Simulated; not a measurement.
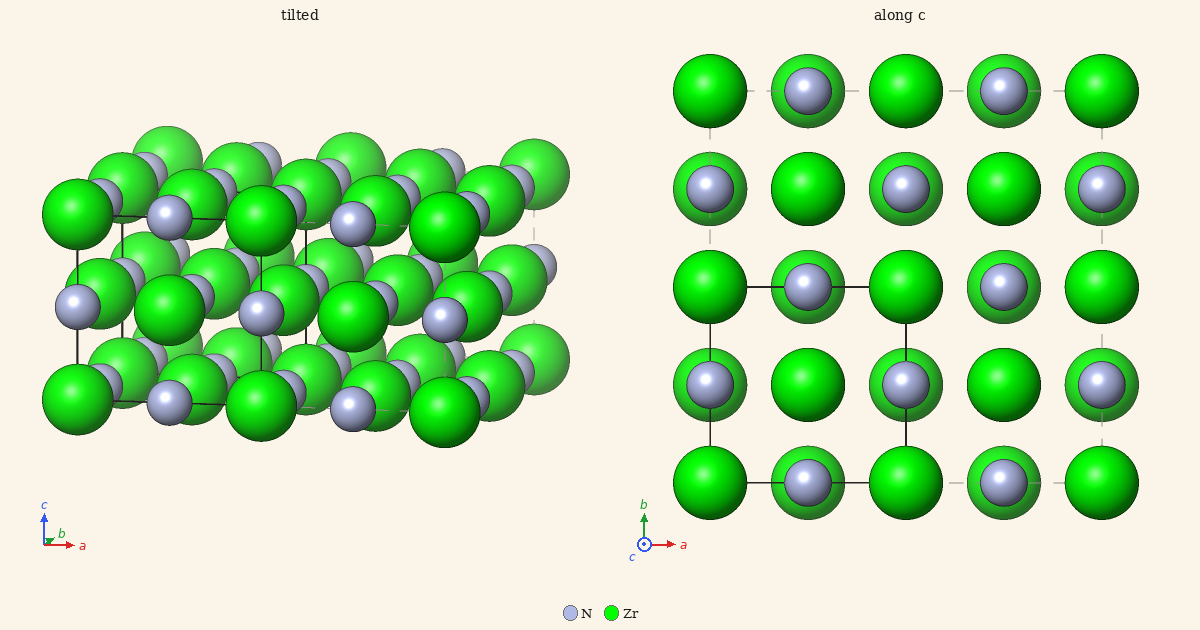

Structure drawing (spheres-only), viewed slightly off an axis and along the c axis. The picture spans 2×2×1 cells, one drawn cell (a repeat of the simulation cell) being drawn with solid lines. Cell: a = 4.614 Å, b = 4.614 Å, c = 4.568 Å, α = 90.00°, β = 90.00°, γ = 90.00°.

State composition, symmetry and coordination.

The stoichiometry is ZrN. Strictly the space group is I4/mmm (No. 139, within 0.01 Å). It is a distorted form of a face-centred cubic structure, space group Fm-3m (No. 225) within 0.25 Å: rock salt (NaCl type). Cell content 4 Zr, 4 N; Z = 4. The neighbours of N are six Zr in an octahedral arrangement at about 2.3 Å. Each Zr is bonded to six N in an octahedral arrangement at about 2.3 Å. Not all metal-metal contacts are counted.

It goes back to a structure as deposited in the Crystallography Open Database. The cell was then strained or its atoms displaced on purpose. A calculation with the program used it as input.

Run time: the run behind this (2 atoms in its input) took 2.6 s (wall time) on one thread of Arm Neoverse V2, with a peak memory of 0.34 GiB. The host was shared, so the time is rough. The program was a development build.
